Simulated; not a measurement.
# Magnetic state of NiS in P6_3mc, not its usual structure from several starts

Aim: find out whether NiS in P6_3mc, not its usual structure carries moments, and which collinear order costs least.

Main program and level: unnamed code; PBE; plane-wave spin-polarised DFT, collinear, default PAW files, self-consistent single point.

In doubt: warnings of the run leave room for a lower electronic state (step 5), so energies may not be the lowest and differences between runs may mislead.

## (1) The starting structure

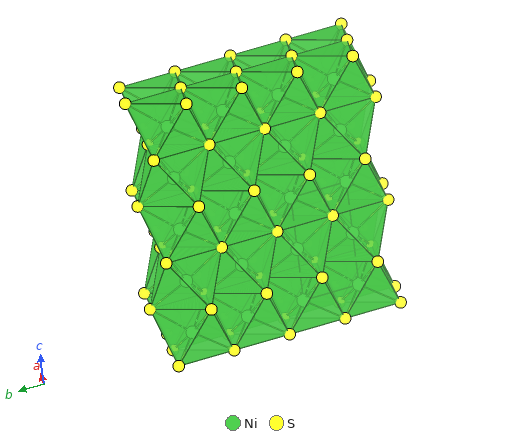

Start, viewed from a free direction; nickel green, sulfur yellow. 1×3×2 cells are drawn. Some periodic images of atoms are drawn too.

## (2) Start 1: ferro ++

The first start has every moment pointing the same way.

File input.yaml:

```yaml
crystal:
  lattice:
    - [3.4456, 0.0, 0.0]
    - [-1.7228, 2.9839771313, 0.0]
    - [0.0, 0.0, 5.405]
  atoms:
    - { symbol: Ni, position: [0.0, 0.0, 0.0], spin: 2.0 }
    - { symbol: Ni, position: [0.0, 0.0, 0.5], spin: 2.0 }
    - { symbol: S, position: [0.3333333333, 0.6666666667, 0.275] }
    - { symbol: S, position: [0.6666666667, 0.3333333333, 0.775] }
magnetization:
  spin_polarized: true
kpoints:
  mp_grid: { grid: [8, 8, 4] }
hamiltonian:
  xc: pbe
scf:
  occupations: { method: fermi_dirac, width: 0.05 }
  lower_state_search: "off"
checkpoint:
  write: ground.run
  compress: false
  write_wavefunctions: false
  write_every: 100000
```

Command:

```bash
$ dft run input.yaml --threads 2 --pin off --max-ram 5120MiB --backend cpu --events-out ev --progress --plain --runs-dir out
```

Numbers of over 12 decimals in the logs are rounded to 6 here.

Output:

```text
Engine: dft, aarch64-unknown-linux-gnu
Pseudopotentials: kind: paw
Pseudopotential: Ni, paw, valence charge 18, recommended cutoff 420 eV (normal), Ni.paw
Pseudopotential: S, paw, valence charge 6, recommended cutoff 420 eV (normal), S.paw
Functional definition: PBE
  parameter kappa = 0.804
  parameter beta = 0.066725
  exchange = pbe_x(kappa = kappa, mu = beta*pi^2/3)
  correlation = pbe_c(beta = beta)
Crystal: 4 atoms, lattice volume = 55.572 Å³
Basis set: ecut = 420 eV, 1087 PW (Γ)
Bands: 32, of which v1, the nominal top of the filled ones, is band 24 counted from 1 (23 counted from 0)
Symmetry: 12 space group operations
Space group: P63mc (ITA 186), of the structure as read, at distance tolerance 3.8e-5 Å
Magnetic group: BNS 186.203 (UNI 1433), of the structure as read, at distance tolerance 3.8e-5 Å
k-points: 30 of 256 (time reversal used)
Non-local potential: Ni, projectors of the file, l = 0: 3, l = 1: 2, l = 2: 3, l = 3: 1
Non-local potential: S, projectors of the file, l = 0: 2, l = 1: 2, l = 2: 2
PAW form: soft (Blöchl's): semilocal exchange-correlation on the pseudo side does not see the compensation charge
PAW one-centre angular grid: Ni, 590 points (default); XC on 64 Gauss nodes
PAW one-centre angular grid: S, 110 points (default); XC on 64 Gauss nodes
Initial density: superposition of atomic densities (chi_scale 0.1, normalization cell)
Starting moments: Σ|m| = 4 μB on 2 of 4 sites
Initial wavefunctions: pseudopotential atomic-orbital guess
Functional: x = pbe(κ = 0.804, μ = 0.219515), c = pbe(β = 0.066725)
SCF iter   1: F=—  HF=-13484.552527 eV  |F-HF|=—  |Δ(HF+E_count)|=         —  Δρ=1.86e-1 (↑5.85e-2 ↓1.86e-1)  dr2=7.86e0  dr2_m=7.33e0  M=1.247 μB ∫|m|=1.286 μB  β_m=0.30  ethr=3.10e-3  ⟨swp⟩=6.2  Hψ=7734  notcnv=0
preconditioner: auto → Kerker (q_TF=auto, 2.662 Å⁻¹)  [metal: Δε(μ)=0.039 eV  Ē_g=10.085 eV  σ=0.050 eV  W_gap=0.19  n_scr=22 (ndim 8)  ℏωp=28.2 eV  f_vac=0.000  D(μ)=2.37/eV (n_scr^D=22)]
spin=Collinear: Kerker preconditioning applied to the charge; magnetization (m = ρ↑ − ρ↓) channel mixes plain (no charge-response kernel on spin).
SCF iter   2: F=—  HF=-13483.905696 eV  |F-HF|=—  |Δ(HF+E_count)|=   6.47e-1  Δρ=9.97e-2 (↑9.97e-2 ↓7.28e-2)  dr2=5.29e-1  dr2_m=3.58e0  M=2.140 μB ∫|m|=2.177 μB  β_m=0.30  ethr=3.10e-3  ⟨swp⟩=3.5  Hψ=4355  notcnv=0  defer=109
Mixer restart at iter 2: flushing history
spin-set hold released at iteration 2 (the charge has settled, or the pull on large starting moments outlasts its swing): the magnetisation degrees of freedom join the quasi-Newton model from the next iteration; the mixer history was flushed
SCF iter   3: F=—  HF=-13484.077967 eV  |F-HF|=—  |Δ(HF+E_count)|=   1.72e-1  Δρ=9.85e-2 (↑6.79e-2 ↓9.85e-2)  dr2=6.71e-1  dr2_m=3.46e0  M=1.598 μB ∫|m|=1.639 μB  β_m=0.65  ethr=1.10e-3  ⟨swp⟩=2.4  Hψ=3651  notcnv=0  defer=111
SCF iter   4: F=—  HF=-13484.404711 eV  |F-HF|=—  |Δ(HF+E_count)|=   3.27e-1  Δρ=5.39e-2 (↑5.39e-2 ↓2.89e-2)  dr2=2.61e-1  dr2_m=8.26e-1  M=1.405 μB ∫|m|=1.437 μB  β_m=0.82  ethr=1.10e-3  ⟨swp⟩=2.5  Hψ=2928  notcnv=0  defer=111
SCF iter   5: F=—  HF=-13484.556025 eV  |F-HF|=—  |Δ(HF+E_count)|=   1.51e-1  Δρ=1.34e-2 (↑1.34e-2 ↓8.43e-3)  dr2=1.20e-1  dr2_m=2.06e-2  M=0.548 μB ∫|m|=0.563 μB  β_m=0.91  ethr=5.44e-4  ⟨swp⟩=2.6  Hψ=3655  notcnv=0  defer=110
SCF iter   6: F=—  HF=-13484.583203 eV  |F-HF|=—  |Δ(HF+E_count)|=   2.72e-2  Δρ=5.44e-3 (↑5.44e-3 ↓2.69e-3)  dr2=1.25e-2  dr2_m=4.04e-3  M=0.147 μB ∫|m|=0.156 μB  β_m=0.88  ethr=2.50e-4  ⟨swp⟩=2.5  Hψ=2815  notcnv=0  defer=110
SCF iter   7: F=—  HF=-13484.585193 eV  |F-HF|=—  |Δ(HF+E_count)|=   1.99e-3  Δρ=3.23e-3 (↑3.23e-3 ↓2.85e-3)  dr2=1.16e-2  dr2_m=2.61e-4  M=0.023 μB ∫|m|=0.028 μB  β_m=0.94  ethr=2.61e-5  ⟨swp⟩=2.1  Hψ=3645  notcnv=0  defer=110
SCF iter   8: F=—  HF=-13484.584501 eV  |F-HF|=—  |Δ(HF+E_count)|=   6.92e-4  Δρ=2.72e-3 (↑5.87e-4 ↓2.72e-3)  dr2=3.08e-3  dr2_m=8.36e-4  M=0.053 μB ∫|m|=0.055 μB  β_m=0.88  ethr=2.42e-5  ⟨swp⟩=1.3  Hψ=2139  notcnv=0  defer=106
SCF iter   9: F=—  HF=-13484.584264 eV  |F-HF|=—  |Δ(HF+E_count)|=   2.37e-4  Δρ=1.17e-3 (↑1.02e-3 ↓1.17e-3)  dr2=2.86e-5  dr2_m=6.03e-4  M=0.039 μB ∫|m|=0.041 μB  β_m=0.94  ethr=6.43e-6  ⟨swp⟩=2.2  Hψ=2318  notcnv=0  defer=106
SCF iter  10: F=—  HF=-13484.584494 eV  |F-HF|=—  |Δ(HF+E_count)|=   2.30e-4  Δρ=2.27e-4 (↑2.27e-4 ↓1.52e-4)  dr2=7.96e-5  dr2_m=1.65e-6  M=0.002 μB ∫|m|=0.002 μB  β_m=0.97  ethr=5.97e-8  ⟨swp⟩=2.0  Hψ=3400  notcnv=0  defer=106
SCF iter  11: F=—  HF=-13484.584491 eV  |F-HF|=—  |Δ(HF+E_count)|=   3.76e-6  Δρ=7.90e-5 (↑7.90e-5 ↓3.59e-5)  dr2=5.92e-6  dr2_m=3.64e-7  M=0.001 μB ∫|m|=0.001 μB  β_m=0.95  ethr=5.97e-8  ⟨swp⟩=2.2  Hψ=2536  notcnv=0  defer=106
SCF iter  12: F=—  HF=-13484.584491 eV  |F-HF|=—  |Δ(HF+E_count)|=   3.82e-7  Δρ=4.24e-5 (↑1.97e-5 ↓4.24e-5)  dr2=8.72e-7  dr2_m=3.07e-7  M=0.001 μB ∫|m|=0.001 μB  β_m=0.97  ethr=1.23e-8  ⟨swp⟩=2.0  Hψ=2639  notcnv=0  defer=106
iter 13 did not close the SCF: its close was put off for a magnetic moment that had not settled (scf_convergence_deferred on its scf_iter line)
SCF iter  13: F=-13484.584491 eV  HF=-13484.584491 eV  |F-HF|=8.15e-9  |Δ(HF+E_count)|=   2.26e-7  Δρ=6.75e-6 (↑4.30e-6 ↓6.75e-6)  dr2=2.72e-8  dr2_m=1.03e-8  M=0.000 μB ∫|m|=0.000 μB  β_m=0.99  ethr=2.08e-10  ⟨swp⟩=1.9  Hψ=5192  notcnv=0
iter 14 did not close the SCF: its close was put off for a magnetic moment that had not settled (scf_convergence_deferred on its scf_iter line)
SCF iter  14: F=-13484.584491 eV  HF=-13484.584491 eV  |F-HF|=2.07e-10  |Δ(HF+E_count)|=   2.23e-8  Δρ=1.08e-6 (↑1.08e-6 ↓5.85e-7)  dr2=4.93e-10  dr2_m=2.59e-10  M=0.000 μB ∫|m|=0.000 μB  β_m=0.99  ethr=5.67e-11  ⟨swp⟩=1.0  Hψ=4871  notcnv=0
SCF iter  15: F=-13484.584491 eV  HF=-13484.584491 eV  |F-HF|=1.38e-10  |Δ(HF+E_count)|=  5.00e-10  Δρ=4.20e-7 (↑2.38e-7 ↓4.20e-7)  dr2=1.87e-10  dr2_m=6.98e-12  M=0.000 μB ∫|m|=0.000 μB  ethr=1.03e-12  ⟨swp⟩=1.5  Hψ=4972  notcnv=0
WARN: the starting moments were not kept: the SCF closed with an absolute magnetisation of 6.3e-6 μB, where they sum to 4 μB in size (2 sites). That is at most 0.1 of that sum. Measured as dr2_m measures the in/out step, that magnetisation stands 3.7e-11 eV from none, at or under the dr2_threshold of 1.0e-7 eV: it is no larger than a step whose dr2_m would equal this threshold. The system may hold no moment; this SCF [...]
SCF 1 converged in 15 iterations: F = -13484.584491 eV  dr2 = 1.87e-10
  greatest PAW one-centre occupation: 1.001 electrons in one spin orbital (limit 2), on the Ni atom at site 1 (counted from 0), in its partial waves of l = 1
SCF converged after 15 iterations
Magnetization: 0.0000 μB (24.0000 up, 24.0000 down)
Absolute magnetization: 0.0000 μB (∫|ρ↑−ρ↓|, with the PAW one-centre terms)
Spin contamination: 0.0000 ħ² per cell (⟨S²⟩ above its minimum at these occupations)
Per-site moments (μB) at R_I (Å): [(2.447864026403434e-6, 0.961784), (2.447864026388992e-6, 0.961784), (3.846778044128946e-7, 0.961784), (3.8467780426954293e-7, 0.961784)]
Free energy (F): -13484.584491 eV
Harris-Foulkes:  -13484.584491 eV  (|F-HF|=1.38e-10)
Internal energy: -13484.561966 eV  (E = F + TS)
E sigma→0 (E₀):  -13484.573228 eV
Entropy (-TS):   -0.022526 eV (-5.631 meV/atom)
Fermi energy:    12.542714 eV
--- Per-component energies (eV) ---
  E_band       = -713.283822
  E_kinetic    = 777.915486
  E_local      = -9051.034979  (includes V_loc(G=0)·N_el)
  E_nonlocal   = 1341.348457
  E_hartree    = 3844.112983
  E_xc         = -361.861110
  E_vxc        = -391.188698  (∫ρ·V_xc dr)
  E_paw        = -4470.013866  (= ΣΔE_a)
  E_vpaw       = -1078.549500  (= ΣTr[D̂ρ^β])
  E_aug_tail   = 0.000975  (compensation charges beyond the density's cutoff)
  E_ewald      = -5565.029911
  E_smearing   = -0.022526  (= −TS)
  E_closure    = -0.000000  (closes the sum)
  Σ components = -13484.584491   (vs F -13484.584491, Δ=0.00e0)
```

Wall time 6.6 s (2 threads of Arm Neoverse V2, shared host); peak memory 0.32 GiB; 13 s of CPU time.

The column dr2 measures how far the density is from self-consistency, as an energy; F and HF (Harris–Foulkes) agree once it is small.

The site moment vanishes on all atoms.

The run ends non-magnetic by the rule used here (no moment over 0.15 μB; the largest is 0.000).

## (3) Run 2 (antiferro +−)

Opposed moments come next; the k mesh has the same density, so that energies compare.

Changes to input.yaml since step 2:

```diff
@@ -7,3 +7,3 @@
     - { symbol: Ni, position: [0.0, 0.0, 0.0], spin: 2.0 }
-    - { symbol: Ni, position: [0.0, 0.0, 0.5], spin: 2.0 }
+    - { symbol: Ni, position: [0.0, 0.0, 0.5], spin: -2.0 }
     - { symbol: S, position: [0.3333333333, 0.6666666667, 0.275] }
```

Output:

```text
[...]
Crystal: 4 atoms, lattice volume = 55.572 Å³
Basis set: ecut = 420 eV, 1087 PW (Γ)
Bands: 32, of which v1, the nominal top of the filled ones, is band 24 counted from 1 (23 counted from 0)
Symmetry: 6 space group operations
[...]
k-points: 35 of 256 (time reversal used)
[...]
Starting moments: Σ|m| = 4 μB on 2 of 4 sites
Starting magnetic order: altermagnet, g-wave, bulk spin-momentum locking; spin-degenerate planes through Γ normal to [0 0 1], [1 -1 0], [1 2 0], [2 1 0] of the run's lattice
[...]
SCF iter   1: F=—  HF=-13484.653568 eV  |F-HF|=—  |Δ(HF+E_count)|=         —  Δρ=1.28e-1 (↑1.28e-1 ↓1.28e-1)  dr2=7.07e0  dr2_m=6.19e0  M=-0.000 μB ∫|m|=1.523 μB  β_m=0.30  ethr=3.10e-3  ⟨swp⟩=5.0  Hψ=8683  notcnv=0  defer=1
[...]
SCF iter  18: F=-13484.585487 eV  HF=-13484.585487 eV  |F-HF|=1.13e-9  |Δ(HF+E_count)|=   2.94e-9  Δρ=1.24e-6 (↑7.21e-7 ↓1.24e-6)  dr2=1.11e-9  dr2_m=1.95e-10  M=-0.000 μB ∫|m|=0.783 μB  ethr=1.47e-10  ⟨swp⟩=1.0  Hψ=4638  notcnv=0
SCF 1 converged in 18 iterations: F = -13484.585487 eV  dr2 = 1.11e-9
[...]
SCF converged after 18 iterations
an eigenvalue changed by more than its tolerance at an iteration that met the thresholds in force, so the SCF went on 1 time: the last check found none over its tolerance
Magnetization: -0.0000 μB (24.0000 up, 24.0000 down)
Absolute magnetization: 0.7838 μB (∫|ρ↑−ρ↓|, with the PAW one-centre terms)
[...]
Per-site moments (μB) at R_I (Å): [(0.326509, 0.961784), (-0.326519, 0.961784), (-0.012110, 0.961784), (0.012110, 0.961784)]
Free energy (F): -13484.585487 eV
[...]
Internal energy: -13484.563759 eV  (E = F + TS)
E sigma→0 (E₀):  -13484.574623 eV
Entropy (-TS):   -0.021729 eV (-5.432 meV/atom)
Fermi energy:    12.523829 eV
[...]
```

Run time: 9.8 s. Hardware: 2 threads; peak memory 0.34 GiB.

Site moment by atom:

```csv
atom,site moment (μB)
Ni1,0.327
Ni2,-0.327
S3,-0.012
S4,0.012
```

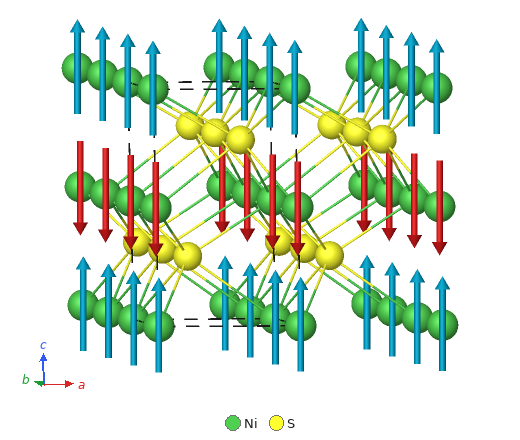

Site moment as arrows, the longest 0.327 μB. Up and down stand for the sign. Arrows give size and sign along the axis of quantisation, drawn up and down the page. The two directions have two colours. Bonds to atoms that aren't drawn are left out. 2×3×1 cells are drawn. Some periodic images of atoms are drawn too.

The run ends antiferromagnetic, with moments up to 0.327 μB, 0.249 meV an atom below the first run in free energy.

## (4) Order 3, typed as antiferro q=(0,1/2,0) +−−+

Wavevectors q are in fractions of the reciprocal vectors of the first cell as typed.

The cell is doubled to 8 atoms to hold this order.

input.yaml, the sections that differ from step 3:

```yaml
crystal:
  lattice:
    - [3.4456, 0.0, 0.0]
    - [-3.4456, 5.9679542626, 0.0]
    - [0.0, 0.0, 5.405]
  atoms:
    - { symbol: Ni, position: [0.0, 0.0, 0.0], spin: 2.0 }
    - { symbol: Ni, position: [0.0, 0.5, 0.0], spin: -2.0 }
    - { symbol: Ni, position: [0.0, 0.0, 0.5], spin: -2.0 }
    - { symbol: Ni, position: [0.0, 0.5, 0.5], spin: 2.0 }
    - { symbol: S, position: [0.3333333333, 0.3333333334, 0.275] }
    - { symbol: S, position: [0.3333333333, 0.8333333333, 0.275] }
    - { symbol: S, position: [0.6666666667, 0.1666666666, 0.775] }
    - { symbol: S, position: [0.6666666667, 0.6666666666, 0.775] }
kpoints:
  mp_grid: { grid: [8, 4, 4] }
# magnetization, hamiltonian, scf, checkpoint: as in step 3
```

Output:

```text
[...]
Crystal: 8 atoms, lattice volume = 111.144 Å³
Basis set: ecut = 420 eV, 2183 PW (Γ)
Bands: 63, of which v1, the nominal top of the filled ones, is band 48 counted from 1 (47 counted from 0)
Symmetry: 4 space group operations
[...]
k-points: 39 of 128 (time reversal used)
[...]
Starting moments: Σ|m| = 8 μB on 4 of 8 sites
[...]
Free energy (F): -26969.168983 eV
[...]
Internal energy: -26969.123931 eV  (E = F + TS)
E sigma→0 (E₀):  -26969.146457 eV
Entropy (-TS):   -0.045051 eV (-5.631 meV/atom)
Fermi energy:    12.542720 eV
[...]
[key lines of the parts left out:]
SCF converged after 19 iterations
Magnetization: 0.0000 μB (48.0000 up, 48.0000 down)
```

Elapsed: 47 s, on 2 threads; peak memory 0.6 GiB; 92 s of CPU time.

The site moment vanishes on all atoms.

The run ends non-magnetic by the rule used here (no moment over 0.15 μB; the largest is 0.000).

## (5) Run 4 (antiferro q=(0,0,1/2) +−+−)

The density is converged from the given moments; the state reached depends on that start.

This order needs a doubled cell of 8 atoms.

This run holds the same structure in another cell (b 6.891 → 3.446 Å, c 5.405 → 10.810 Å).

input.yaml, the sections that differ from step 4:

```yaml
crystal:
  lattice:
    - [3.4456, 0.0, 0.0]
    - [-1.7228, 2.9839771313, 0.0]
    - [0.0, 0.0, 10.81]
  atoms:
    - { symbol: Ni, position: [0.0, 0.0, 0.0], spin: 2.0 }
    - { symbol: Ni, position: [0.0, 0.0, 0.5], spin: -2.0 }
    - { symbol: Ni, position: [0.0, 0.0, 0.25], spin: 2.0 }
    - { symbol: Ni, position: [0.0, 0.0, 0.75], spin: -2.0 }
    - { symbol: S, position: [0.3333333333, 0.6666666667, 0.1375] }
    - { symbol: S, position: [0.3333333333, 0.6666666667, 0.6375] }
    - { symbol: S, position: [0.6666666667, 0.3333333333, 0.3875] }
    - { symbol: S, position: [0.6666666667, 0.3333333333, 0.8875] }
kpoints:
  mp_grid: { grid: [8, 8, 2] }
# magnetization, hamiltonian, scf, checkpoint: as in step 4
```

Output:

```text
[...]
Crystal: 8 atoms, lattice volume = 111.144 Å³
Basis set: ecut = 420 eV, 2149 PW (Γ)
Bands: 63, of which v1, the nominal top of the filled ones, is band 48 counted from 1 (47 counted from 0)
[... 1 set-up line left out ...]
[...]
k-points: 20 of 128 (time reversal used)
[...]
Starting moments: Σ|m| = 8 μB on 4 of 8 sites
[...]
Free energy (F): -26969.168984 eV
[...]
Internal energy: -26969.123933 eV  (E = F + TS)
E sigma→0 (E₀):  -26969.146459 eV
Entropy (-TS):   -0.045051 eV (-5.631 meV/atom)
Fermi energy:    12.542721 eV
[...]
[key lines of the parts left out:]
SCF converged after 40 iterations
Magnetization: -0.0000 μB (48.0000 up, 48.0000 down)
```

Wall time 47 s (2 threads); peak memory 0.45 GiB; 93 s of CPU time.

The run ends non-magnetic by the rule used here (no moment over 0.15 μB; the largest is 0.000).

## (6) Run 5 (antiferro q=(0,1/2,1/2) +−+−)

The cell is doubled to 8 atoms to hold this order.

This run holds the same structure in another cell (b 3.446 → 6.891 Å, c 10.810 → 6.410 Å, α 90.0 → 57.5°, β 90.0 → 105.6°).

input.yaml, the sections that differ from step 5:

```yaml
crystal:
  lattice:
    - [3.4456, 0.0, 0.0]
    - [-3.4456, 5.9679542626, 0.0]
    - [-1.7228, 2.9839771313, 5.405]
  atoms:
    - { symbol: Ni, position: [0.0, 0.0, 0.0], spin: 2.0 }
    - { symbol: Ni, position: [0.0, 0.5, 0.0], spin: -2.0 }
    - { symbol: Ni, position: [0.0, 0.75, 0.5], spin: 2.0 }
    - { symbol: Ni, position: [0.0, 0.25, 0.5], spin: -2.0 }
    - { symbol: S, position: [0.3333333333, 0.1958333333, 0.275] }
    - { symbol: S, position: [0.3333333333, 0.6958333334, 0.275] }
    - { symbol: S, position: [0.6666666667, 0.7791666666, 0.775] }
    - { symbol: S, position: [0.6666666667, 0.2791666666, 0.775] }
kpoints:
  mp_grid: { grid: [8, 8, 8] }
# magnetization, hamiltonian, scf, checkpoint: as in step 5
```

Output:

```text
[... 9 set-up lines left out ...]
Crystal: 8 atoms, lattice volume = 111.144 Å³
Basis set: ecut = 420 eV, 2171 PW (Γ)
[...]
SCF iter  31: F=-26969.169561 eV  HF=-26969.169561 eV  |F-HF|=8.57e-9  |Δ(HF+E_count)|=   1.87e-8  Δρ=2.86e-6 (↑1.69e-6 ↓2.86e-6)  dr2=9.18e-9  dr2_m=2.79e-9  M=-0.000 μB ∫|m|=0.003 μB  β_m=0.99  ethr=6.30e-12  ⟨swp⟩=1.0  Hψ=52367  notcnv=0
iter 32 did not close the SCF: its close was put off for a magnetic moment that had not settled (scf_convergence_deferred on its scf_iter line)
SCF iter  32: F=-26969.169561 eV  HF=-26969.169561 eV  |F-HF|=1.35e-9  |Δ(HF+E_count)|=   1.58e-8  Δρ=1.06e-6 (↑1.06e-6 ↓6.60e-7)  dr2=1.43e-9  dr2_m=3.96e-10  M=-0.000 μB ∫|m|=0.001 μB  β_m=1.00  ethr=6.30e-12  ⟨swp⟩=1.0  Hψ=56079  notcnv=0
Error: SIGTERM received: cancelled by the caller after 32 completed SCF iterations
```

It took 4.8 min on 2 threads; peak memory 1.4 GiB.

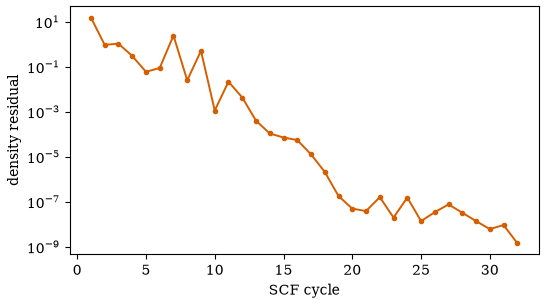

Residual by cycle in this run.

The run was cut off at its time limit.

After 32 cycles the residual stands at 1.4e-9.

The program's message: “Error: SIGTERM received: cancelled by the caller after 32 completed SCF iterations”

## (7) Energies of the orders

Lowest of the starts tried; no proof of the ground state; «order kept» is no where a typed moment turned over or fell under 0.15 μB. Ranking, by row:

```csv
typed order,final state,order kept,energy over the lowest (meV an atom),energy (meV a magnetic atom),largest moment (μB),net moment (μB a cell),atoms
antiferro +-,antiferromagnetic,yes,0,0,0.327,0,4
"antiferro q=(0,0,1/2) +-+-",non-magnetic,no,0.249,0.498,0,0,8
"antiferro q=(0,1/2,0) +--+",non-magnetic,no,0.249,0.498,0,0,8
ferro ++,non-magnetic,no,0.249,0.498,0,0,4
```

## (8) What came out

| Property | Result |
| --- | --- |
| lowest state found | antiferromagnetic (typed antiferro +−) |
| largest site moment in that state | 0.327 μB |
| net moment a cell in that state | 0 μB |
| next state | non-magnetic, 0.498 meV a magnetic atom higher |

**Reading.** Of the runs that finished, the antiferromagnetic state from the start «antiferro +−» lies lowest, with moments up to 0.327 μB, 0.50 meV a magnetic atom below the next, a non-magnetic state. That difference is the free energy gained by forming the moments at this smearing; at zero width it is larger. 3 of 4 starts lost or turned typed moments, so their energies belong to the state reached, not the one typed. Not in the ranking, since the run did not finish: «antiferro q=(0,1/2,1/2) +−+−». These are free energies at a smearing of 0.05 eV.

**Limits.** Only free energies at a smearing of 0.05 eV are compared; with states at the Fermi level the differences shift at zero width. Only the starts of this study were tried, which is no proof of the ground state: further patterns and wavevectors are not in the ranking. The cell is a database entry; whether it is the phase that this substance takes at low temperature was not checked, so the results belong to this structure alone. The program's own search for lower states was off in the run that this rests on. This state has no gap, for one spin at least. Whether the real crystal is a metal was not checked: correlation or a distortion that this level or cell lacks can open a gap in such compounds.

[Logs and program files are shortened in this print: banners, set-up blocks, solver, clock and traceback lines can be left out without a mark of their own.]

[Logs are printed without paths, hosts, clocks, repeated set-up lines and the standing remarks that a program may print on its own settings, such as how far it seeks lower states.]

[Hosts, paths, dates, database ids (printed as entryN), source tags and the programs' standing remarks are cut or masked in the printed files.]

[Where a cell is said to come from a database of computed structures, the database is the Materials Project.]
